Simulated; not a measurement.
Hf₄Si₅ (slab, 18 atoms in the cell), run with an electronic-structure code.

```
crystal:
  lattice:
    - [3.7751575191, 0.0, 0.0]
    - [0.0, 5.2250393615, 0.0]
    - [0.0, 0.0, 29.3140171146]
  atoms:
    - { symbol: Si, position: [0.25, 0.8609393239, 0.2558502975] }
    - { symbol: Si, position: [0.75, 0.1390606761, 0.2759201612] }
    - { symbol: Hf, position: [0.75, 0.6261301679, 0.3069990314] }
    - { symbol: Hf, position: [0.25, 0.1261301679, 0.3418288126] }
    - { symbol: Si, position: [0.25, 0.6390606761, 0.3729076828] }
    - { symbol: Si, position: [0.75, 0.3609393239, 0.3929775465] }
    - { symbol: Hf, position: [0.75, 0.8738698321, 0.4240564167] }
    - { symbol: Hf, position: [0.25, 0.3738698321, 0.458886198] }
    - { symbol: Si, position: [0.25, 0.8609393239, 0.4899650682] }
    - { symbol: Si, position: [0.75, 0.1390606761, 0.5100349318] }
    - { symbol: Hf, position: [0.75, 0.6261301679, 0.541113802] }
    - { symbol: Hf, position: [0.25, 0.1261301679, 0.5759435833] }
    - { symbol: Si, position: [0.25, 0.6390606761, 0.6070224535] }
    - { symbol: Si, position: [0.75, 0.3609393239, 0.6270923172] }
    - { symbol: Hf, position: [0.75, 0.8738698321, 0.6581711874] }
    - { symbol: Hf, position: [0.25, 0.3738698321, 0.6930009686] }
    - { symbol: Si, position: [0.25, 0.8609393239, 0.7240798388] }
    - { symbol: Si, position: [0.75, 0.1390606761, 0.7441497025] }
basis:
  ecutwfc: 500
kpoints:
  mp_grid: { grid: [1, 1, 1] }
hamiltonian:
  xc: r2scan
scf:
  occupations: { method: gaussian, width: 0.1 }
  max_iter: 50
output:
  forces: true
  eigenvalues: true
  stress: true
efield:
  axis: 3
  dipole_correction: true
  ramp_width: 0.04
```

Launched with:
```bash
dft run input.yaml --threads 2 --pin off --max-ram 5120MiB --backend cpu --events-out ev --progress --plain --runs-dir out
```

### What does the convergence history look like?

It converged, after 13 iterations. The residual comes down, with one marked jump up, by a factor of about 7, at step 2. The input holds a fault (one k-point for a small cell). The SCF closed all the same, which doesn't make the results meaningful for the real system.

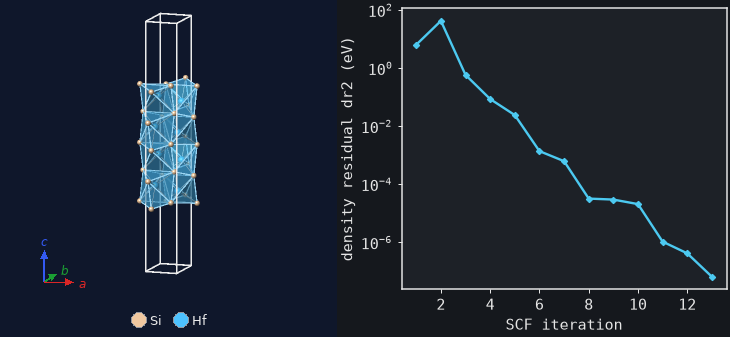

Beside the plot: the structure.

SCF iterations of a calculation: density residual dr2. The starting density is a sum of atomic densities corrected by a trained network.

Cost: the run behind this (18 atoms in its input) needed 31 s on 2 threads of Intel Xeon Platinum 8488C (Sapphire Rapids), with a peak memory of 1.6 GiB. The host was shared with other jobs. The program was a development build.
